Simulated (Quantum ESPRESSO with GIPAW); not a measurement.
# Strain and the 11B shielding in BP

GIPAW runs (PBEsol, plane-wave PAW from pslibrary 1.0.0 recipes, cutoffs 55 and 330 Ry, one 12×12×7 mesh for all shielding runs; Quantum ESPRESSO with GIPAW, a patched development version; no spin-orbit coupling, no macroscopic shape term) on BP, space group P6_3mc before straining. The cell below is strained equally along all axes, and the atoms are relaxed in pw.x at each strain, zero included.

```
CELL_PARAMETERS angstrom
3.18832 0.00000 0.00000
-1.59416 2.76116 0.00000
0.00000 0.00000 5.29007
ATOMIC_POSITIONS crystal
P 0.33333 0.66667 0.37459
P 0.66667 0.33333 0.87459
B 0.33333 0.66667 0.00041
B 0.66667 0.33333 0.50041
```

The cell is a computed entry of the Materials Project; it need not be the form that is stable at ambient conditions.

The bonds are those of B (atom 3; BP4). One row is withheld.

| strain (%) | mean bond (Å) | σ_iso P (ppm) | σ_iso B (ppm) | span B (ppm) |
| --- | --- | --- | --- | --- |
| -2 | 1.9237 | 457.41 | 139.09 | 10.8 |
| -1.5 | 1.9335 | 456.39 | 137.12 | 9.9 |
| -1 | 1.9433 | 455.06 | 135.13 | 9.1 |
| 0 | 1.9629 | 451.44 | 131.09 | 7.5 |
| +0.5 | 1.9727 | ? | ? | ? |
| +1 | 1.9825 | 446.54 | 126.98 | 6.0 |
| +2 | 2.0022 | 440.30 | 122.81 | 4.6 |

**Task.** Fit σ_iso of B against strain, judge whether a straight line is enough, and predict the withheld row at +0.5 %.

1. With n = 6: Σx = -1.500, Σy = 792.22, Σx² = 12.2500, Σxy = -246.390.

2. Slope b = (nΣxy − ΣxΣy)/(nΣx² − (Σx)²) = -4.07 ppm per %, intercept a = (Σy − bΣx)/n = 131.02 ppm.

3. Residuals (run less line), in the order of the table: -0.07, -0.00, +0.04, +0.07, +0.03, -0.07 ppm. They bend in one sense; the largest is 0.4 % of the range of σ, so a line serves for most purposes and a parabola takes up the rest: σ = 131.09 − 4.071 x − 0.035 x², with residuals of 0.01 ppm or less.

4. At +0.5 % (inside the fitted range) the line gives 128.98 ppm and the parabola 129.05 ppm.

5. The run gives:

| strain (%) | mean bond (Å) | σ_iso P (ppm) | σ_iso B (ppm) | span B (ppm) |
| --- | --- | --- | --- | --- |
| +0.5 | 1.9727 | 449.15 | 129.04 | 6.7 |

Prediction less run: the line misses by -0.06 ppm, the parabola by +0.01 ppm. By the parabola, a strain of +1 % changes σ of B by -4.11 ppm and one of −1 % by +4.04 ppm; the mean slope is -4.07 ppm per %, or 2.1 ppm for 0.01 Å of mean bond length. The shift moves the opposite way, scaled by the slope of a reference line. Over the table σ of P goes from 457.41 to 440.30 ppm. Zero strain is the database's lattice with relaxed atoms, not this functional's rest cell, and neither cutoff nor mesh was tested for the slopes. The omitted shape term, common to all sites, changes with strain too. This build of gipaw.x prints that it is not audited and that its numbers are no references by themselves. The relaxations ran on cheaper settings and stop at small residual forces, which adds noise that small residuals can't be told from. 11B is quadrupolar, so a real line also moves with the field gradient, which is not computed here.

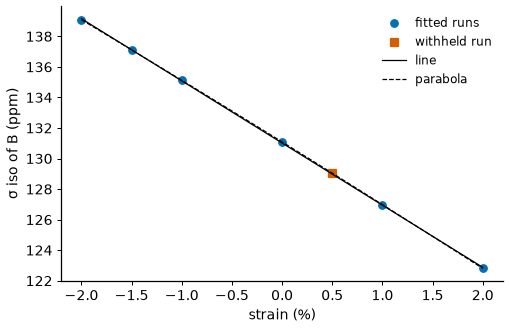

σ_iso of B against strain.

Wall times in the study that this comes from, which may hold more runs than are used here (PBEsol, BP, 4 atoms), all on 4 MPI ranks of Arm Neoverse V1, shared host:

| program | run | k-mesh | cutoff | runs | wall time |
| --- | --- | --- | --- | --- | --- |
| Quantum ESPRESSO's pw.x | SCF | 7×7×4 | 55 Ry | 1 | 7 s |
| Quantum ESPRESSO's pw.x | relaxation of atoms | 10×10×6 | 50 Ry | 1 | 11 s |
| Quantum ESPRESSO's pw.x | SCF | 12×12×7 | 55 Ry | 7 | 13 to 18 s each |
| Quantum ESPRESSO's gipaw.x | NMR shieldings | 12×12×7 | 55 Ry | 7 | 2.3 to 2.5 min each |
| Quantum ESPRESSO's pw.x | relaxation of atoms | 12×12×7 | 50 Ry | 6 | 12 to 18 s each |

Each time is that of one step. Some steps read the files of earlier runs, which need not all be listed here.

[Banner, clock, file and message-heading lines were taken out of the pw.x and gipaw.x logs.]

[Logs are printed without paths, hosts, clocks, repeated set-up lines and the standing remarks that a program may print on its own settings, such as how far it seeks lower states.]

[Hosts, paths, dates, database ids (printed as entryN), source tags and the programs' standing remarks are cut or masked in the printed files.]

[This study's Quantum ESPRESSO runs used a patched development version (8.0dev).]
